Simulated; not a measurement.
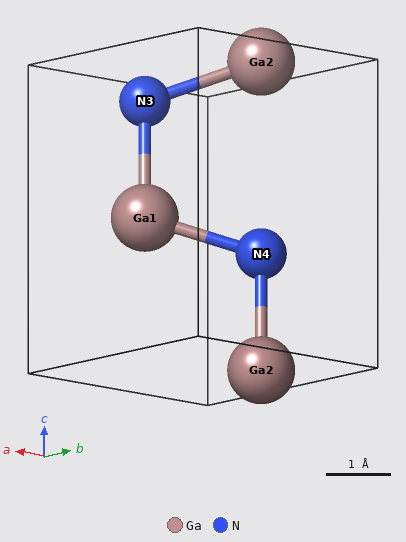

*The structure as given in the input (ball-and-stick view of the cell of the calculation, seen at an oblique angle; atoms are numbered from 1 in the order of the input).*

Near neighbours in the crystal (not all of them lie inside the picture): Ga has 4 N at 1.95 to 1.96 Å; N has 4 Ga at 1.95 to 1.96 Å.

Geometry relaxation of GaN (part 1 of 2)

The run: geometry relaxation of GaN (4 atoms in the cell). Method and program: DFT HSE06, scalar-relativistic, plane waves, PAW, no spin polarisation (unnamed code).

The structure derives from a Materials Project entry. Figures and captions count atoms from 1; the log counts them from 0 in places.

Output
```
Engine: dft, x86_64-unknown-linux-gnu
Pseudopotentials: kind: paw
Pseudopotential: Ga, paw, valence charge 13, recommended cutoff 420 eV (normal), Ga.paw
Pseudopotential: N, paw, valence charge 5, recommended cutoff 420 eV (normal), N.paw
Functional definition: HSE06
  parameter a = 0.25
  parameter omega = 0.11/bohr
  exchange = pbe_x - a*pbe_x_sr(omega) + a*exact_x_sr(omega)
  correlation = pbe_c
Crystal: 4 atoms, lattice volume = 45.728 Å³
Basis set: ecut = 420 eV, 917 PW (Γ), exchange–correlation on 48×48×72 points (8 copies of the dense FFT grid, shifted against one another)
Bands: 22, of which v1, the nominal top of the filled ones, is band 18 counted from 1 (17 counted from 0)
Symmetry: 12 space group operations
Space group: P63mc (ITA 186), of the structure as read, at distance tolerance 3.6e-5 Å
k-points: 76 of 864 (time reversal used)
Non-local potential: Ga, projectors of the file, l = 0: 2, l = 1: 2, l = 2: 3, l = 3: 1
Non-local potential: N, projectors of the file, l = 0: 2, l = 1: 2, l = 2: 1
PAW form: soft (Blöchl's): semilocal exchange-correlation on the pseudo side does not see the compensation charge
PAW frozen core: Ga, regenerated for the run's functional, and the local potential with it (the file was generated under x = pbe(κ = 0.804, μ = 0.2195149727645171), c = pbe(β = 0.06672455060314922))
PAW frozen core: N, regenerated for the run's functional, and the local potential with it (the file was generated under x = pbe(κ = 0.804, μ = 0.2195149727645171), c = pbe(β = 0.06672455060314922))
PAW one-centre angular grid: Ga, 590 points (default); XC on 64 Gauss nodes
PAW one-centre angular grid: N, 110 points (default); XC on 64 Gauss nodes
Initial density: superposition of atomic densities (neutral atoms: chi_scale 0, normalization atom), corrected by the library's trained network
Initial wavefunctions: pseudopotential atomic-orbital guess
Functional: x = pbe(κ = 0.804, μ = 0.2195149727645171), c = pbe(β = 0.06672455060314922), warm-up for x = pbe(κ = 0.804, μ = 0.2195149727645171) + 0.25 (exact − pbe) at short range (hse, ω = 0.20786987370883472 Å⁻¹), c = pbe(β = 0.06672455060314922); HSE06 as pw.x's `hse` composes it (authors' and Libxc's form: `xc: wpbeh`)
SCF iter   1: F=—  HF=-8335.824560 eV  |F-HF|=—  |Δ(HF+E_count)|=         —  Δρ=9.67e-4  dr2=2.46e-4  ethr=1.77e-3  ⟨swp⟩=7.3  Hψ=7551  notcnv=0
preconditioner: auto → none  [insulator: Δε(μ)=1.893 eV  Ē_g=16.582 eV  σ=0.020 eV  W_gap=1.00  n_scr=22 (ndim 8)  ℏωp=32.9 eV  f_vac=0.009  D(μ)=0.00/eV (n_scr^D=0)]
SCF iter   2: F=—  HF=-8335.825298 eV  |F-HF|=—  |Δ(HF+E_count)|=   7.39e-4  Δρ=5.85e-4  dr2=7.97e-5  ethr=6.83e-7  ⟨swp⟩=5.5  Hψ=6648  notcnv=0  defer=27
iter 3 solved again at ethr=1.77e-8 eV; its pass at ethr=2.21e-7 eV (dr2=6.39e-6 eV) is discarded
SCF iter   3: F=—  HF=-8335.825365 eV  |F-HF|=—  |Δ(HF+E_count)|=   6.64e-5  Δρ=1.96e-4  dr2=6.03e-6  ethr=1.77e-8  ⟨swp⟩=3.7  Hψ=7499  notcnv=0
SCF iter   4: F=—  HF=-8335.825394 eV  |F-HF|=—  |Δ(HF+E_count)|=   2.90e-5  Δρ=6.06e-5  dr2=9.73e-7  ethr=1.67e-8  ⟨swp⟩=3.0  Hψ=4389  notcnv=0
SCF iter   5: F=—  HF=-8335.825396 eV  |F-HF|=—  |Δ(HF+E_count)|=   2.01e-6  Δρ=2.57e-5  dr2=1.53e-7  ethr=2.70e-9  ⟨swp⟩=3.1  Hψ=3703  notcnv=0
SCF iter   6: F=—  HF=-8335.825396 eV  |F-HF|=—  |Δ(HF+E_count)|=   2.12e-7  Δρ=6.31e-6  dr2=1.02e-8  ethr=4.24e-10  ⟨swp⟩=3.1  Hψ=4345  notcnv=0
SCF iter   7: F=—  HF=-8335.825396 eV  |F-HF|=—  |Δ(HF+E_count)|=   3.03e-9  Δρ=4.39e-6  dr2=6.24e-9  ethr=2.84e-11  ⟨swp⟩=4.0  Hψ=4747  notcnv=0
SCF iter   8: F=—  HF=-8335.825396 eV  |F-HF|=—  |Δ(HF+E_count)|=   1.62e-9  Δρ=1.90e-6  dr2=1.19e-9  ethr=1.73e-11  ⟨swp⟩=2.0  Hψ=3046  notcnv=0
SCF iter   9: F=-8335.825396 eV  HF=-8335.825396 eV  |F-HF|=1.82e-12  |Δ(HF+E_count)|=  2.02e-10  Δρ=1.03e-7  dr2=3.02e-12  ethr=3.29e-12  ⟨swp⟩=3.1  Hψ=4186  notcnv=0
SCF 1 converged in 9 iterations: F = -8335.825396 eV  dr2 = 3.02e-12
  greatest PAW one-centre occupation: 0.995 electrons in one spin orbital (limit 2), on the Ga atom at site 1 (counted from 0), in its partial waves of l = 2
Initial density: handed on by an earlier stage of this run
Initial wavefunctions: those handed on with the density
Functional: x = pbe(κ = 0.804, μ = 0.2195149727645171) + 0.25 (exact − pbe) at short range (hse, ω = 0.20786987370883472 Å⁻¹), c = pbe(β = 0.06672455060314922); HSE06 as pw.x's `hse` composes it (authors' and Libxc's form: `xc: wpbeh`)
Exchange kernel: α = 0.2500, screened, ω = 0.2079 Å⁻¹, Wigner–Seitz truncation, v(0) = 1046.9318 eV·Å³, q-mesh 12×12×6, nearest image of the exchange supercell L = 31.15 Å, pair-density grid 18×18×30, without the augmentation charges, whose exchange is taken in its separable form by FFT convolution over the k-point mesh (sized by the pseudopotential files, 20×20×36 at the most), smooth part of the exact exchange by density-matrix convolution
Frozen-core exchange: fock
iter 1 solved again at ethr=8.21e-5 eV; its pass at ethr=1.00e-1 eV (dr2=2.95e-2 eV) is discarded
SCF iter   1: F=—  HF=-8336.834163 eV  |F-HF|=—  |Δ(HF+E_count)|=         —  Δρ=1.76e-2  dr2=5.58e-2  ethr=8.21e-5  ⟨swp⟩=5.1  Hψ=9733  notcnv=0
eigensolver tolerance schedule calibrated: the retry pair's looser diagonalisation under-reported the residual by θ = 0.42 (0.14/decade); ethr = c·dr2/N_el runs at the constant in force after the calibration composes with the one it found (an armed cap, an earlier calibration), c = 5.5e-2
preconditioner: auto → none  [insulator: Δε(μ)=3.099 eV  Ē_g=19.685 eV  σ=0.020 eV  W_gap=1.00  n_scr=22 (ndim 8)  ℏωp=32.9 eV  f_vac=0.010  D(μ)=0.00/eV (n_scr^D=0)]
SCF iter   2: F=—  HF=-8336.806485 eV  |F-HF|=—  |Δ(HF+E_count)|=   2.77e-2  Δρ=4.27e-3  dr2=5.82e-3  ethr=7.70e-5  ⟨swp⟩=4.0  Hψ=5685  notcnv=0
SCF iter   3: F=—  HF=-8336.822618 eV  |F-HF|=—  |Δ(HF+E_count)|=   1.61e-2  Δρ=4.37e-3  dr2=3.24e-3  ethr=5.91e-6  ⟨swp⟩=4.2  Hψ=6306  notcnv=0
SCF iter   4: F=—  HF=-8336.822093 eV  |F-HF|=—  |Δ(HF+E_count)|=   5.25e-4  Δρ=1.52e-3  dr2=5.40e-4  ethr=4.64e-6  ⟨swp⟩=3.0  Hψ=3773  notcnv=0
SCF iter   5: F=—  HF=-8336.822090 eV  |F-HF|=—  |Δ(HF+E_count)|=   3.71e-6  Δρ=3.61e-4  dr2=7.76e-5  ethr=5.27e-7  ⟨swp⟩=3.0  Hψ=3857  notcnv=0
SCF iter   6: F=—  HF=-8336.822390 eV  |F-HF|=—  |Δ(HF+E_count)|=   3.01e-4  Δρ=2.58e-4  dr2=1.28e-5  ethr=8.22e-8  ⟨swp⟩=4.0  Hψ=6002  notcnv=0
SCF iter   7: F=-8336.822380 eV  HF=-8336.822380 eV  |F-HF|=5.72e-8  |Δ(HF+E_count)|=   9.89e-6  Δρ=2.39e-5  dr2=6.83e-7  ethr=1.86e-8  ⟨swp⟩=4.0  Hψ=5156  notcnv=0
SCF 2 stopped early in 7 iterations: F = -8336.822380 eV  dr2 = 6.83e-7
  Residual-converged pass: ⟨swp⟩=3.0  Hψ=3673  notcnv=0  max |occ|·‖R‖ = 6.4e-6 eV (tolerance 6.7e-6 eV)  dr2=6.83e-7  dr2_onsite=3.04e-8  max |Δocc| = 0.0e0
  greatest PAW one-centre occupation: 0.996 electrons in one spin orbital (limit 2), on the Ga atom at site 1 (counted from 0), in its partial waves of l = 2
hybrid outer 1: dexx = +1.825e-2 eV, tail = 5.73e-5 eV
Exchange kernel: α = 0.2500, screened, ω = 0.2079 Å⁻¹, Wigner–Seitz truncation, v(0) = 1046.9318 eV·Å³, q-mesh 12×12×6, nearest image of the exchange supercell L = 31.15 Å, pair-density grid 18×18×30, without the augmentation charges, whose exchange is taken in its separable form by FFT convolution over the k-point mesh (sized by the pseudopotential files, 20×20×36 at the most), smooth part of the exact exchange by density-matrix convolution
Frozen-core exchange: fock
SCF iter   1: F=—  HF=-8336.821769 eV  |F-HF|=—  |Δ(HF+E_count)|=         —  Δρ=1.02e-4  dr2=4.76e-6  ethr=7.96e-7  ⟨swp⟩=5.1  Hψ=4087  notcnv=0
preconditioner: auto → none  [insulator: Δε(μ)=3.154 eV  Ē_g=19.516 eV  σ=0.020 eV  W_gap=1.00  n_scr=22 (ndim 8)  ℏωp=32.9 eV  f_vac=0.012  D(μ)=0.00/eV (n_scr^D=0)]
SCF iter   2: F=—  HF=-8336.821769 eV  |F-HF|=—  |Δ(HF+E_count)|=   3.98e-7  Δρ=1.62e-5  dr2=2.38e-7  ethr=1.26e-8  ⟨swp⟩=3.9  Hψ=4352  notcnv=0
SCF iter   3: F=—  HF=-8336.821770 eV  |F-HF|=—  |Δ(HF+E_count)|=   1.27e-6  Δρ=1.54e-5  dr2=9.16e-8  ethr=2.52e-10  ⟨swp⟩=4.0  Hψ=5322  notcnv=0
SCF iter   4: F=—  HF=-8336.821770 eV  |F-HF|=—  |Δ(HF+E_count)|=   1.95e-8  Δρ=2.46e-6  dr2=3.93e-9  ethr=2.44e-10  ⟨swp⟩=3.0  Hψ=3538  notcnv=0
SCF iter   5: F=-8336.821770 eV  HF=-8336.821770 eV  |F-HF|=2.38e-10  |Δ(HF+E_count)|=   1.57e-8  Δρ=9.50e-7  dr2=4.07e-10  ethr=6.37e-12  ⟨swp⟩=4.0  Hψ=4646  notcnv=0
SCF 3 stopped early in 5 iterations: F = -8336.821770 eV  dr2 = 4.07e-10
  Residual-converged pass: ⟨swp⟩=3.3  Hψ=3769  notcnv=0  max |occ|·‖R‖ = 4.4e-7 eV (tolerance 4.4e-7 eV)  dr2=4.05e-10  dr2_onsite=5.08e-11  max |Δocc| = 0.0e0
  greatest PAW one-centre occupation: 0.996 electrons in one spin orbital (limit 2), on the Ga atom at site 0 (counted from 0), in its partial waves of l = 2
hybrid outer 2: dexx = +1.205e-6 eV, tail = 2.76e-8 eV, Δε = 3.58e-3 eV (about 8.72e-5 eV left of the loop's levels), ΔF = 5.00e-4 eV/Å (tail 1.71e-4)
Exchange kernel: α = 0.2500, screened, ω = 0.2079 Å⁻¹, Wigner–Seitz truncation, v(0) = 1046.9318 eV·Å³, q-mesh 12×12×6, nearest image of the exchange supercell L = 31.15 Å, pair-density grid 18×18×30, without the augmentation charges, whose exchange is taken in its separable form by FFT convolution over the k-point mesh (sized by the pseudopotential files, 20×20×36 at the most), smooth part of the exact exchange by density-matrix convolution
Frozen-core exchange: fock
SCF iter   1: F=—  HF=-8336.821770 eV  |F-HF|=—  |Δ(HF+E_count)|=         —  Δρ=2.88e-6  dr2=1.93e-9  ethr=3.84e-10  ⟨swp⟩=7.3  Hψ=4704  notcnv=0
preconditioner: auto → none  [insulator: Δε(μ)=3.155 eV  Ē_g=19.516 eV  σ=0.020 eV  W_gap=1.00  n_scr=22 (ndim 8)  ℏωp=32.9 eV  f_vac=0.012  D(μ)=0.00/eV (n_scr^D=0)]
SCF iter   2: F=—  HF=-8336.821770 eV  |F-HF|=—  |Δ(HF+E_count)|=  5.55e-10  Δρ=3.61e-7  dr2=1.65e-10  ethr=4.05e-12  ⟨swp⟩=4.0  Hψ=4952  notcnv=0
SCF iter   3: F=-8336.821770 eV  HF=-8336.821770 eV  |F-HF|=1.64e-11  |Δ(HF+E_count)|=  8.60e-10  Δρ=1.71e-7  dr2=1.33e-11  ethr=1.00e-12  ⟨swp⟩=3.0  Hψ=3631  notcnv=0
SCF 4 converged in 3 iterations: F = -8336.821770 eV  dr2 = 1.33e-11
  Residual-converged pass: ⟨swp⟩=3.1  Hψ=4419  notcnv=0  max |occ|·‖R‖ = 1.3e-7 eV (tolerance 1.3e-7 eV)  dr2=1.48e-11  dr2_onsite=5.36e-12  max |Δocc| = 0.0e0
hybrid outer 3: dexx = +7.984e-10 eV, tail = 5.38e-11 eV, Δε = 9.19e-5 eV (about 5.16e-6 eV left of the loop's levels), ΔF = 2.01e-5 eV/Å (tail 1.52e-5)
relax step   1: F+E_penalty+E_count = -8336.82176978 eV  Δ(F+E_penalty+E_count) = +0.000e0 eV  max|allowed force component| = 1.240e-2 eV/Å  Δτ_max = 0.0000 Å  P = -1.071 GPa  Ω = 45.728 Å³  (24 SCF iters, accepted)
Crystal: 4 atoms, lattice volume = 45.571 Å³
Basis set: ecut = 420 eV, 893 PW (Γ), exchange–correlation on 48×48×72 points (8 copies of the dense FFT grid, shifted against one another)
Exchange kernel: α = 0.2500, screened, ω = 0.2079 Å⁻¹, Wigner–Seitz truncation, v(0) = 1046.9318 eV·Å³, q-mesh 12×12×6, nearest image of the exchange supercell L = 31.08 Å, pair-density grid 18×18×30, without the augmentation charges, whose exchange is taken in its separable form by FFT convolution over the k-point mesh (sized by the pseudopotential files, 20×20×36 at the most), smooth part of the exact exchange by density-matrix convolution
Frozen-core exchange: fock
iter 1 solved again at ethr=1.73e-6 eV; its pass at ethr=1.00e-1 eV (dr2=6.24e-4 eV) is discarded
SCF iter   1: F=—  HF=-8336.820552 eV  |F-HF|=—  |Δ(HF+E_count)|=         —  Δρ=1.15e-3  dr2=5.28e-4  ethr=1.73e-6  ⟨swp⟩=4.9  Hψ=9985  notcnv=0
preconditioner: auto → none  [insulator: Δε(μ)=3.196 eV  Ē_g=19.566 eV  σ=0.020 eV  W_gap=1.00  n_scr=22 (ndim 8)  ℏωp=33.0 eV  f_vac=0.011  D(μ)=0.00/eV (n_scr^D=0)]
iter 2 solved again at ethr=7.09e-8 eV; its pass at ethr=1.33e-6 eV (dr2=2.55e-5 eV) is discarded
SCF iter   2: F=—  HF=-8336.820324 eV  |F-HF|=—  |Δ(HF+E_count)|=   2.29e-4  Δρ=3.04e-4  dr2=1.39e-4  ethr=7.09e-8  ⟨swp⟩=2.1  Hψ=7462  notcnv=0
SCF iter   3: F=—  HF=-8336.823054 eV  |F-HF|=—  |Δ(HF+E_count)|=   2.73e-3  Δρ=5.93e-4  dr2=7.89e-5  ethr=7.09e-8  ⟨swp⟩=4.0  Hψ=5742  notcnv=0
SCF iter   4: F=—  HF=-8336.822970 eV  |F-HF|=—  |Δ(HF+E_count)|=   8.37e-5  Δρ=1.47e-4  dr2=5.88e-6  ethr=7.09e-8  ⟨swp⟩=4.0  Hψ=5381  notcnv=0
SCF iter   5: F=—  HF=-8336.822969 eV  |F-HF|=—  |Δ(HF+E_count)|=   1.51e-6  Δρ=6.43e-5  dr2=1.09e-6  ethr=1.56e-8  ⟨swp⟩=3.0  Hψ=3531  notcnv=0
SCF iter   6: F=-8336.822969 eV  HF=-8336.822969 eV  |F-HF|=4.87e-9  |Δ(HF+E_count)|=   1.12e-7  Δρ=1.53e-5  dr2=3.18e-7  ethr=2.27e-9  ⟨swp⟩=3.5  Hψ=3954  notcnv=0
SCF 5 stopped early in 6 iterations: F = -8336.822969 eV  dr2 = 3.18e-7
  Residual-converged pass: ⟨swp⟩=3.2  Hψ=4358  notcnv=0  max |occ|·‖R‖ = 6.6e-6 eV (tolerance 6.7e-6 eV)  dr2=3.14e-7  dr2_onsite=2.58e-8  max |Δocc| = 0.0e0
hybrid outer 1: dexx = +2.768e-3 eV, tail = 8.64e-6 eV
Exchange kernel: α = 0.2500, screened, ω = 0.2079 Å⁻¹, Wigner–Seitz truncation, v(0) = 1046.9318 eV·Å³, q-mesh 12×12×6, nearest image of the exchange supercell L = 31.08 Å, pair-density grid 18×18×30, without the augmentation charges, whose exchange is taken in its separable form by FFT convolution over the k-point mesh (sized by the pseudopotential files, 20×20×36 at the most), smooth part of the exact exchange by density-matrix convolution
Frozen-core exchange: fock
SCF iter   1: F=—  HF=-8336.822997 eV  |F-HF|=—  |Δ(HF+E_count)|=         —  Δρ=4.39e-5  dr2=4.15e-7  ethr=1.20e-7  ⟨swp⟩=5.5  Hψ=4039  notcnv=0
preconditioner: auto → none  [insulator: Δε(μ)=3.188 eV  Ē_g=19.540 eV  σ=0.020 eV  W_gap=1.00  n_scr=22 (ndim 8)  ℏωp=33.0 eV  f_vac=0.012  D(μ)=0.00/eV (n_scr^D=0)]
SCF iter   2: F=—  HF=-8336.822997 eV  |F-HF|=—  |Δ(HF+E_count)|=   2.73e-7  Δρ=1.33e-5  dr2=6.89e-8  ethr=1.11e-9  ⟨swp⟩=4.0  Hψ=5568  notcnv=0
SCF iter   3: F=—  HF=-8336.822997 eV  |F-HF|=—  |Δ(HF+E_count)|=   2.95e-8  Δρ=3.06e-6  dr2=1.78e-8  ethr=1.52e-10  ⟨swp⟩=4.0  Hψ=5013  notcnv=0
SCF iter   4: F=—  HF=-8336.822998 eV  |F-HF|=—  |Δ(HF+E_count)|=   1.29e-7  Δρ=3.40e-6  dr2=3.80e-9  ethr=8.50e-12  ⟨swp⟩=4.1  Hψ=5785  notcnv=0
SCF iter   5: F=—  HF=-8336.822998 eV  |F-HF|=—  |Δ(HF+E_count)|=   2.38e-9  Δρ=6.08e-7  dr2=4.30e-10  ethr=8.50e-12  ⟨swp⟩=3.0  Hψ=4108  notcnv=0
SCF iter   6: F=—  HF=-8336.822998 eV  |F-HF|=—  |Δ(HF+E_count)|=   2.28e-9  Δρ=3.14e-7  dr2=7.60e-11  ethr=1.00e-12  ⟨swp⟩=4.0  Hψ=5472  notcnv=0
SCF iter   7: F=-8336.822998 eV  HF=-8336.822998 eV  |F-HF|=9.09e-12  |Δ(HF+E_count)|=  6.00e-11  Δρ=7.25e-8  dr2=1.15e-11  ethr=1.00e-12  ⟨swp⟩=2.0  Hψ=3041  notcnv=0
SCF 6 converged in 7 iterations: F = -8336.822998 eV  dr2 = 1.15e-11
  Residual-converged pass: ⟨swp⟩=3.0  Hψ=4414  notcnv=0  max |occ|·‖R‖ = 1.3e-7 eV (tolerance 1.3e-7 eV)  dr2=1.22e-11  dr2_onsite=1.29e-11  max |Δocc| = 0.0e0
hybrid outer 2: dexx = +1.619e-7 eV, tail = 8.99e-9 eV, Δε = 1.33e-3 eV (about 4.99e-5 eV left of the loop's levels), ΔF = 5.94e-3 eV/Å (tail 1.06e-3)
Exchange kernel: α = 0.2500, screened, ω = 0.2079 Å⁻¹, Wigner–Seitz truncation, v(0) = 1046.9318 eV·Å³, q-mesh 12×12×6, nearest image of the exchange supercell L = 31.08 Å, pair-density grid 18×18×30, without the augmentation charges, whose exchange is taken in its separable form by FFT convolution over the k-point mesh (sized by the pseudopotential files, 20×20×36 at the most), smooth part of the exact exchange by density-matrix convolution
Frozen-core exchange: fock
SCF iter   1: F=—  HF=-8336.822998 eV  |F-HF|=—  |Δ(HF+E_count)|=         —  Δρ=1.02e-6  dr2=3.81e-10  ethr=1.25e-10  ⟨swp⟩=8.5  Hψ=4516  notcnv=0
SCF iter   2: F=—  HF=-8336.822998 eV  |F-HF|=—  |Δ(HF+E_count)|=  6.37e-11  Δρ=2.40e-7  dr2=1.62e-11  ethr=1.00e-12  ⟨swp⟩=4.0  Hψ=5274  notcnv=0
SCF iter   3: F=-8336.822998 eV  HF=-8336.822998 eV  |F-HF|=9.09e-12  |Δ(HF+E_count)|=  2.00e-11  Δρ=9.49e-8  dr2=1.19e-11  ethr=1.00e-12  ⟨swp⟩=2.0  Hψ=3040  notcnv=0
SCF 7 converged in 3 iterations: F = -8336.822998 eV  dr2 = 1.19e-11
  Residual-converged pass: ⟨swp⟩=3.0  Hψ=4433  notcnv=0  max |occ|·‖R‖ = 1.1e-7 eV (tolerance 1.3e-7 eV)  dr2=1.42e-11  dr2_onsite=2.75e-12  max |Δocc| = 0.0e0
hybrid outer 3: dexx = +7.634e-11 eV, tail = 3.29e-11 eV, Δε = 9.64e-6 eV (about 9.34e-7 eV left of the loop's levels), ΔF = 7.02e-4 eV/Å (tail 2.99e-4)
relax step   2: F+E_penalty+E_count = -8336.82299752 eV  Δ(F+E_penalty+E_count) = -1.228e-3 eV  max|allowed force component| = 5.609e-3 eV/Å  Δτ_max = 0.0010 Å  P = -0.387 GPa  Ω = 45.571 Å³  energy of the carried Pulay correction = +4.457e-4 eV  (16 SCF iters, accepted)
Crystal: 4 atoms, lattice volume = 45.481 Å³
Exchange kernel: α = 0.2500, screened, ω = 0.2079 Å⁻¹, Wigner–Seitz truncation, v(0) = 1046.9318 eV·Å³, q-mesh 12×12×6, nearest image of the exchange supercell L = 31.07 Å, pair-density grid 18×18×30, without the augmentation charges, whose exchange is taken in its separable form by FFT convolution over the k-point mesh (sized by the pseudopotential files, 20×20×36 at the most), smooth part of the exact exchange by density-matrix convolution
Frozen-core exchange: fock
iter 1 solved again at ethr=1.20e-6 eV; its pass at ethr=1.00e-1 eV (dr2=4.32e-4 eV) is discarded
```

The HSE06 cell relaxation behind this (4 atoms in its input) needed 2.9 min (wall time) on 8 threads of Intel Xeon Platinum 8488C (Sapphire Rapids), with a peak memory of 5.9 GiB. Command: `dft run input.yaml --threads 8 --pin off --max-ram 20480MiB --backend cpu --events-out ev --progress --plain --runs-dir out`. The host was shared, and the unnamed code was a development build.
